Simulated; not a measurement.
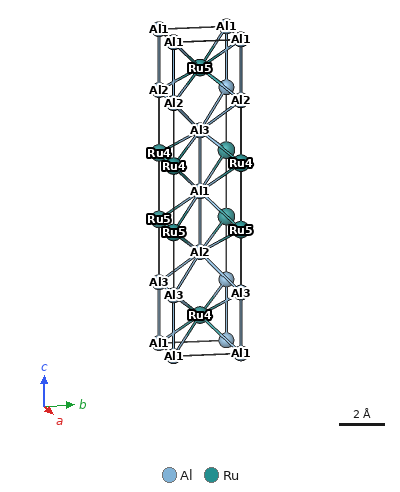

Fig. 1: The structure (ball-and-stick view of the cell 2 times as large as that of the calculation, set on its symmetry axes, seen slightly off an axis; atoms are numbered from 1 in the order of the input). An atom can appear more than once, as a periodic image.

## Run report: Al$_{3}$Ru$_{2}$, single-point calculation

The run: single-point calculation of Al$_{3}$Ru$_{2}$ (I4/mmm, 5 atoms in the cell). Method and program: DFT LDA, scalar-relativistic, plane waves, PAW, no spin polarisation.

The structure derives from a Materials Project entry. Figures and captions count atoms from 1; the log counts them from 0 in places.

Input:
```yaml
crystal:
  lattice:
    - [-1.538900875, 1.538900875, 7.14310203]
    - [1.538900875, -1.538900875, 7.14310203]
    - [1.538900875, 1.538900875, -7.14310203]
  atoms:
    - { symbol: Al, position: [0.0, 0.0, 0.0] }
    - { symbol: Al, position: [0.80618462, 0.80618462, 0.0] }
    - { symbol: Al, position: [0.19381538, 0.19381538, 0.0] }
    - { symbol: Ru, position: [0.60586857, 0.60586857, 0.0] }
    - { symbol: Ru, position: [0.39413143, 0.39413143, 0.0] }
basis:
  ecutwfc: 420
kpoints:
  mp_grid: { grid: [8, 8, 8] }
hamiltonian:
  xc: lda
scf:
  occupations: { method: gaussian, width: 0.1 }
output:
  forces: true
  stress: true
  eigenvalues: true
```

Run on 4 threads of Intel Xeon (Granite Rapids), 32 GiB of memory available, shared host.

Run as:
```bash
dft run input.yaml --threads 4 --pin off --max-ram 12288MiB --backend cpu --events-out ev --progress --plain --runs-dir out
```

The program's output:
```
basis.fft_grid_basis auto: the FFT boxes are laid along the combinations [[1, 0, 1], [0, 1, 1], [0, 0, 1]] of the cell's own vectors, 3.078, 3.078 and 7.467 Å long. The dense box has 24×24×50 points. Along the cell's own vectors, as sized, it would have 50×50×50, 4.34 times as many. Of the 16 symmetry operations that the crystal satisfies within crystal.symmetry.tolerance (time reversal apart; of a slab, those that keep its plane) the dense box along the cell's own vectors carries 16, and the one as laid loses 12 of those. basis.fft_grid_basis: typed keeps the cell's own vectors: state it where this run's energies or levels are differenced outside the engine with another run's, or held beside a run that keeps those vectors.
Engine: dft, x86_64-unknown-linux-gnu
Pseudopotentials: kind: paw
Pseudopotential: Al, paw, valence charge 3, recommended cutoff 420 eV (normal), Al.paw
Pseudopotential: Ru, paw, valence charge 16, recommended cutoff 420 eV (normal), Ru.paw
Functional definition: SPW92
  exchange = slater_x
  correlation = pw_c
Crystal: 5 atoms, lattice volume = 67.666 Å³
Basis set: ecut = 420 eV, 1331 PW (Γ), FFT grids on a1+a3, a2+a3, a3
Bands: 26, of which v1, the nominal top of the filled ones, is band 21 counted from 1 (20 counted from 0)
Symmetry: 16 space group operations
Space group: I4/mmm (ITA 139), of the structure as read, at distance tolerance 4.1e-5 Å
k-points: 59 of 512
Non-local potential: Al, projectors of the file, l = 0: 2, l = 1: 2, l = 2: 1
Non-local potential: Ru, projectors of the file, l = 0: 3, l = 1: 2, l = 2: 2, l = 3: 1
PAW form: soft (Blöchl's): semilocal exchange-correlation on the pseudo side does not see the compensation charge
PAW frozen core: Al, regenerated for the run's functional, and the local potential with it (the file was generated under x = pbe(κ = 0.804, μ = 0.2195149727645171), c = pbe(β = 0.06672455060314922))
PAW frozen core: Ru, regenerated for the run's functional, and the local potential with it (the file was generated under x = pbe(κ = 0.804, μ = 0.2195149727645171), c = pbe(β = 0.06672455060314922))
PAW one-centre angular grid: Al, 110 points (default); XC on 64 Gauss nodes
PAW one-centre angular grid: Ru, 590 points (default); XC on 64 Gauss nodes
Initial density: superposition of atomic densities (neutral atoms: chi_scale 0, normalization atom), corrected by the library's trained network
Initial wavefunctions: pseudopotential atomic-orbital guess
Functional: x = slater, c = lda
SCF iter   1: F=—  HF=-13058.655146 eV  |F-HF|=—  |Δ(HF+E_count)|=         —  Δρ=5.49e-3  dr2=2.30e-2  ethr=1.77e-3  ⟨swp⟩=6.3  Hψ=7114  notcnv=0
preconditioner: auto → Kerker (q_TF=auto, 2.510 Å⁻¹)  [metal: Δε(μ)=0.056 eV  Ē_g=6.585 eV  σ=0.100 eV  W_gap=0.30  n_scr=20 (ndim 8)  ℏωp=22.6 eV  f_vac=0.000  D(μ)=1.06/eV (n_scr^D=2)]
SCF iter   2: F=—  HF=-13058.652296 eV  |F-HF|=—  |Δ(HF+E_count)|=   2.85e-3  Δρ=3.18e-3  dr2=8.80e-3  ethr=5.62e-5  ⟨swp⟩=1.0  Hψ=2006  notcnv=0
SCF iter   3: F=—  HF=-13058.650412 eV  |F-HF|=—  |Δ(HF+E_count)|=   1.88e-3  Δρ=4.32e-4  dr2=1.21e-4  ethr=2.15e-5  ⟨swp⟩=2.0  Hψ=2087  notcnv=0
SCF iter   4: F=—  HF=-13058.650375 eV  |F-HF|=—  |Δ(HF+E_count)|=   3.66e-5  Δρ=1.17e-4  dr2=1.06e-5  ethr=2.95e-7  ⟨swp⟩=2.0  Hψ=2545  notcnv=0
SCF iter   5: F=—  HF=-13058.650373 eV  |F-HF|=—  |Δ(HF+E_count)|=   2.32e-6  Δρ=3.48e-5  dr2=8.03e-7  ethr=2.60e-8  ⟨swp⟩=2.5  Hψ=2296  notcnv=0
SCF iter   6: F=-13058.650373 eV  HF=-13058.650373 eV  |F-HF|=1.84e-8  |Δ(HF+E_count)|=   1.77e-7  Δρ=5.53e-6  dr2=2.61e-8  ethr=2.44e-10  ⟨swp⟩=7.9  Hψ=7146  notcnv=0
SCF 1 converged in 6 iterations: F = -13058.650373 eV  dr2 = 2.61e-8
  greatest PAW one-centre occupation: 1.000 electrons in one spin orbital (limit 2), on the Ru atom at site 4 (counted from 0), in its partial waves of l = 0
```

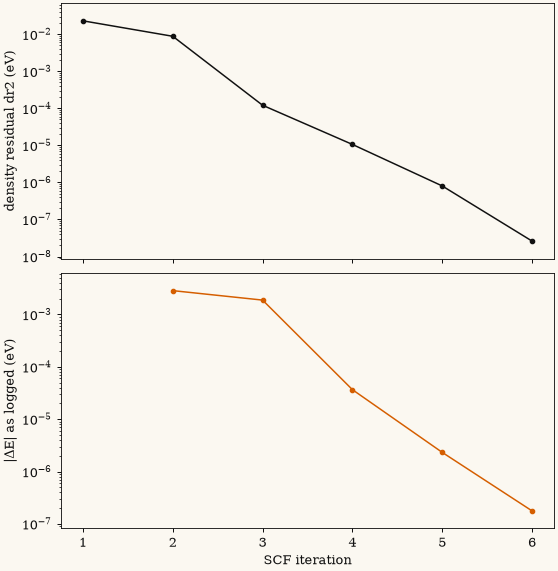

Fig. 2: Convergence of the self-consistent field: density residual dr2 and size of the energy change against the SCF iteration. The residual falls at every step.

```
SCF converged after 6 iterations
Free energy (F): -13058.650373 eV
Harris-Foulkes:  -13058.650373 eV  (|F-HF|=1.84e-8)
Internal energy: -13058.644771 eV  (E = F + TS)
E sigma→0 (E₀):  -13058.647572 eV
Entropy (-TS):   -0.005602 eV (-1.120 meV/atom)
Fermi energy:    14.357910 eV
--- Per-component energies (eV) ---
  E_band       = -274.499606
  E_kinetic    = 1112.127883
  E_local      = -4098.127921  (includes V_loc(G=0)·N_el)
  E_nonlocal   = 731.704739
  E_hartree    = 1508.326252
  E_xc         = -502.125686
  E_vxc        = -572.222424  (∫ρ·V_xc dr)
  E_paw        = -8014.908993  (= ΣΔE_a)
  E_vpaw       = -464.638641  (= ΣTr[D̂ρ^β])
  E_aug_tail   = -0.000456  (compensation charges beyond the density's cutoff)
  E_ewald      = -3796.951110
  E_core_change = 1.310520  (= ΣΔE_core)
  E_smearing   = -0.005602  (= −TS)
  E_closure    = 0.000000  (closes the sum)
  Σ components = -13058.650373   (vs F -13058.650373, Δ=0.00e0)
--- Forces (eV/Å), atoms counted from 1 ---
  atom   1  Al    -0.00000000     0.00000000     0.00000000
  atom   2  Al     0.00000000    -0.00000000     0.20908740
  atom   3  Al     0.00000000    -0.00000000    -0.20908740
  atom   4  Ru     0.00000000    -0.00000000     0.12604344
  atom   5  Ru     0.00000000     0.00000000    -0.12604344
  max |Σ_I F_I| component: 2.78e-17 eV/Å
--- Stress (GPa, compression-positive) ---
       -5.204555       0.000000       0.000000
        0.000000      -5.204555      -0.000000
        0.000000      -0.000000      -6.276760
  P = ⅓ Tr σ = -5.5620 GPa (-55.620 kbar)
--- Band table (eV; the first three rows and the last of 59) ---
  k-point 0: bands = ["-57.2416", "-57.2348", "-27.3692", "-27.2951", "-27.2951", "-27.2872", "-27.2872", "-27.2750", "4.1644", "7.1076", "7.3242", "10.7763", "11.0391", "11.2978", "12.9896", "13.1130", "13.1130", "13.6263", "13.6263", "14.2710", "14.4096", "17.8076", "19.0852", "19.8565", "19.8565", "20.4301"]
  k-point 1: bands = ["-57.2384", "-57.2317", "-27.3638", "-27.3171", "-27.3155", "-27.3086", "-27.3074", "-27.2708", "4.6882", "7.4221", "7.8882", "10.9816", "11.2327", "11.4248", "12.6751", "12.8288", "13.2482", "13.2720", "13.4126", "13.5920", "13.8274", "18.2024", "18.2709", "19.0504", "19.3562", "19.6602"]
  k-point 2: bands = ["-57.2308", "-57.2242", "-27.3680", "-27.3647", "-27.3583", "-27.3560", "-27.3512", "-27.2607", "6.1398", "8.2383", "9.1593", "11.1342", "11.2938", "11.4440", "12.1889", "12.3300", "12.5274", "12.7742", "13.1076", "13.3249", "13.8133", "16.9898", "17.5834", "18.2288", "19.1680", "20.1406"]
  k-point 58: bands = ["-57.2416", "-57.2349", "-27.3675", "-27.2951", "-27.2951", "-27.2872", "-27.2872", "-27.2767", "4.6292", "5.4450", "9.2201", "10.4086", "10.9477", "11.4068", "12.5367", "12.8929", "12.8929", "13.9679", "13.9679", "14.2873", "14.3925", "16.8168", "18.7662", "18.7662", "20.2476", "21.4766"]
```

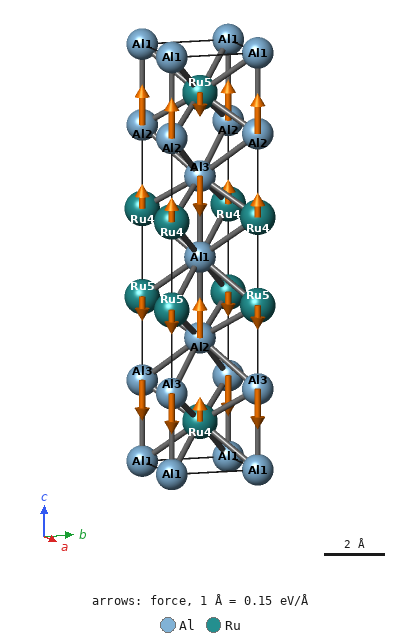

Fig. 3: Forces on the atoms as orange arrows (ball-and-stick view of the cell 2 times as large as that of the calculation, set on its symmetry axes, seen slightly off an axis; atoms are numbered from 1 in the order of the input). The largest act on Al2, Al3 (0.21 eV/Å); Ru4, Ru5 (0.13 eV/Å). The geometry is not a stationary point of this energy.

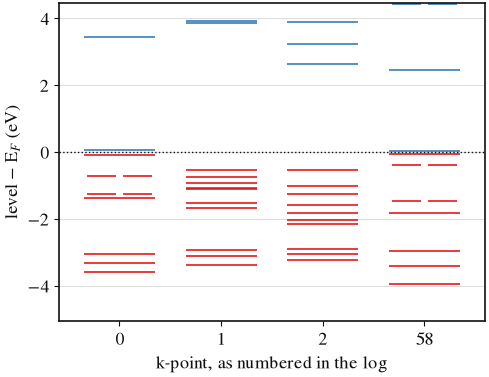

Fig. 4: Kohn–Sham levels near the Fermi level (dotted) at the few k-points that the log prints; levels within 0.02 eV of each other stand side by side. The system is metallic on the full mesh.

Results in brief:

```csv
quantity,value
outcome,converged
space group (tolerance 0.01 Å),I4/mmm (139)
electrons treated,41
free energy,−13058.6504 eV
Fermi energy,14.358 eV
gap on the k-point mesh,none (metallic)
pressure,−5.56 GPa
largest force (length of the vector),0.209 eV/Å
wall time,0.76 s (CPU time 2.4 s)
peak memory,0.45 GiB
```

Remarks:

The cell is under a tension of 5.6 GPa at this level, so it is not at its equilibrium volume.
